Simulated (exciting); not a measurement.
## Electronic structure of Si$_{2}$Ni in real space

```
CELL_PARAMETERS angstrom
3.12116 -3.82262 2.20699
3.12116 3.82262 2.20699
-3.12116 0.00000 4.41398
ATOMIC_POSITIONS crystal
Ni 0.50000 0.00000 0.50000
Ni 0.50000 0.50000 0.00000
Ni 0.00000 0.00000 0.00000
Ni 0.00000 0.50000 0.50000
Si 0.75000 0.25000 0.75000
Si 0.75000 0.75000 0.25000
Si 0.25000 0.25000 0.25000
Si 0.25000 0.75000 0.75000
Si 0.75000 0.25000 0.25000
Si 0.75000 0.75000 0.75000
Si 0.25000 0.25000 0.75000
Si 0.25000 0.75000 0.25000
```

Space group Fm-3m; spin-polarised.

Theory: exciting sodium, Kohn-Sham DFT of a periodic cell, HTBS, all-electron LAPW+lo, shipped species files.

The calculation treats all electrons.

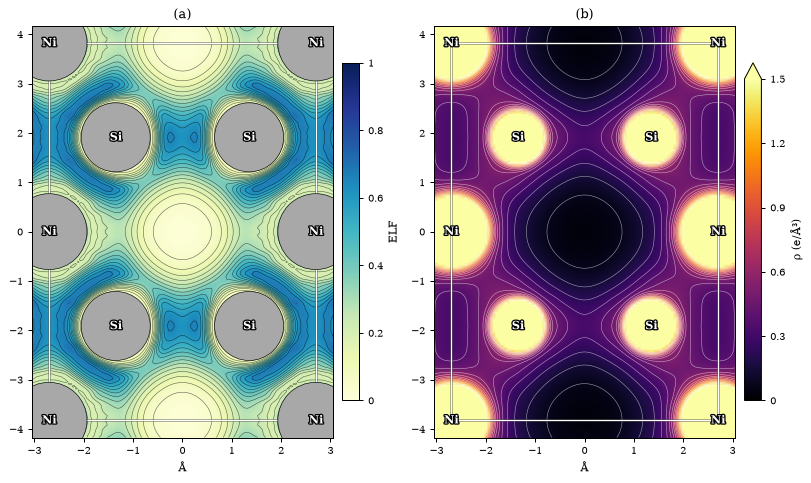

Figure 1. (a) electron localisation function; (b) total electron density on the (11̄0) plane of the conventional cell. Grey discs cover the atomic cores in the ELF map.

What does the map show?

The plane passes through Ni and Si nuclei.
Si–Ni (2.34 Å): ρ at the midpoint is about 0.48 e/Å³; the ELF peaks at about 0.70 between the atoms.
Between the atoms the lowest density in this plane is 0.03 e/Å³.

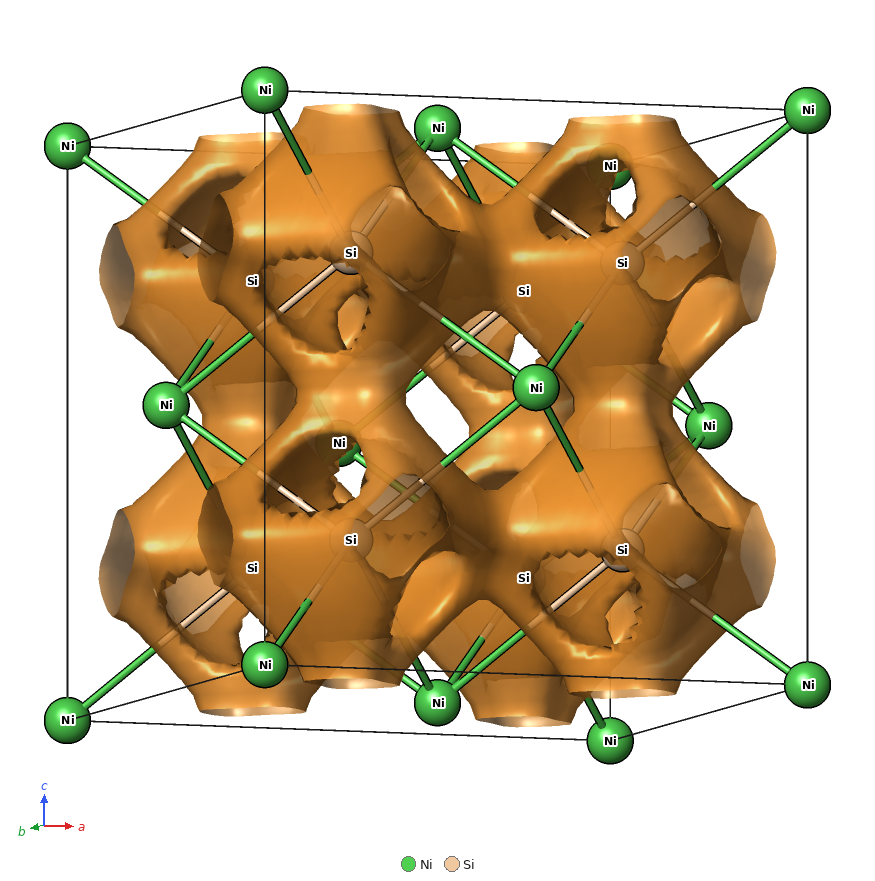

Figure 2. Isosurface of the ELF at 0.55 (orange), seen at an oblique angle. Core shells and regions of very low density are left out. Sticks mark near contacts.

Describe the localisation domains.

The ELF exceeds this value in one network that runs through the whole crystal, counted in one cell of 12 atoms. Any copies at cell faces, edges or corners count once.

Timing: the exciting run behind this (3 atoms in its input) took 90 s of wall time on one thread of AMD EPYC 7R13 (Zen 3). Launch command: `OMP_NUM_THREADS=1 exciting_smp`. The host was shared, so the time is rough.
